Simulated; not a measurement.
# The band structure of SnTe

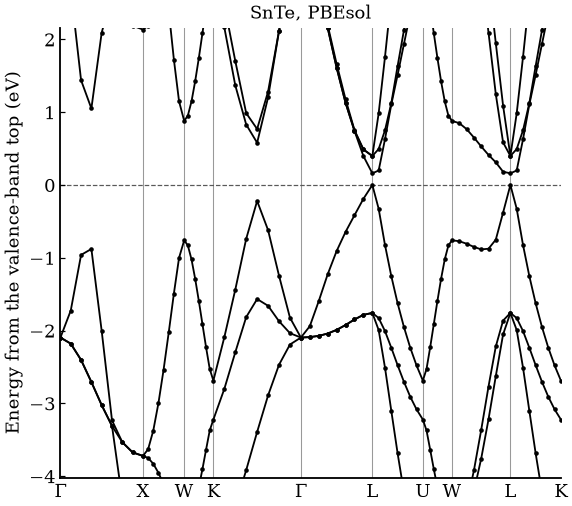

SnTe, cubic, space group Fm3̄m (No. 225); a = 6.288 Å. The plot shows bands computed with PBEsol (a plane-wave cutoff of 420 eV and 10 × 10 × 10 k-points). Dots are the computed points. Zero is the top of the valence band.

Both band edges lie at L on this path. The gap is 0.16 eV and direct on this path, to within 0.01 eV. Spin–orbit coupling is left out; with Te and Sn in the crystal it would split and shift some of these bands, gaps included.

Wall times of the underlying runs (PBEsol, SnTe, 2 atoms, k-mesh 10×10×10, cutoff 420 eV), all on 1 × NVIDIA GB200 with 16 threads of Arm Neoverse V2, shared host:

| run | dense mesh | wall time |
| --- | --- | --- |
| cell relaxation | – | 2 s |
| SCF, dense-mesh levels and bands, from a saved state | 14×14×14 | 1.8 s |
